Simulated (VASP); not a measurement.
# Electronic density of states of PdTe

PdTe, hexagonal, space group P6₃/mmc (No. 194), a = 4.129 Å and c = 5.559 Å. Computed with LDA in VASP (9 × 9 × 6 k-points). The cell was relaxed with LDA. Zero is the Fermi level.

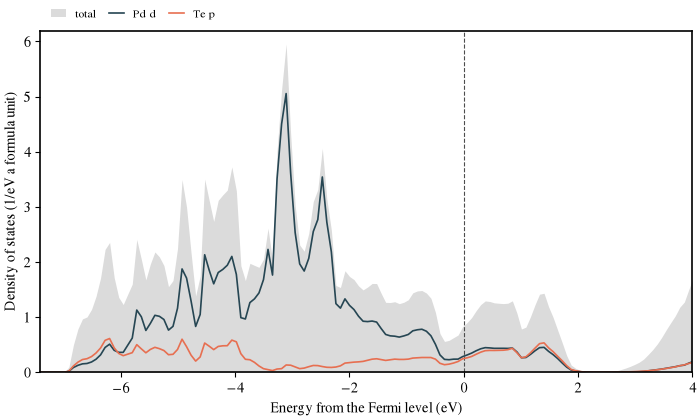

At the Fermi level there are 0.86 states per eV and formula unit; within 0.3 eV of it the states are a mix of Pd d (35 %) and Te p (30 %). By $\gamma = \pi^2 k_B^2 N(E_F)/3$ this means an electronic heat capacity of 2.0 mJ/(mol K²) times the temperature, before electron–phonon coupling raises it. The filled states reach without a break from zero down to about −6.9 eV and hold 14 electrons a formula unit; taken together they are mostly Pd d (about 60 %), then Te p (15 %). The run's other 2 electrons a formula unit lie deeper. The curves by orbital and the shares of the total count only what lies inside spheres round the atoms; the rest lies between them. No spin–orbit coupling is included, which for Te changes the states noticeably.

Run time: 24 s on 4 MPI ranks of AMD EPYC 7R32 (Zen 2), shared host (VASP, SCF and DOS, LDA, TePd, 4 atoms, k-mesh 9×9×6, cutoff 400 eV).
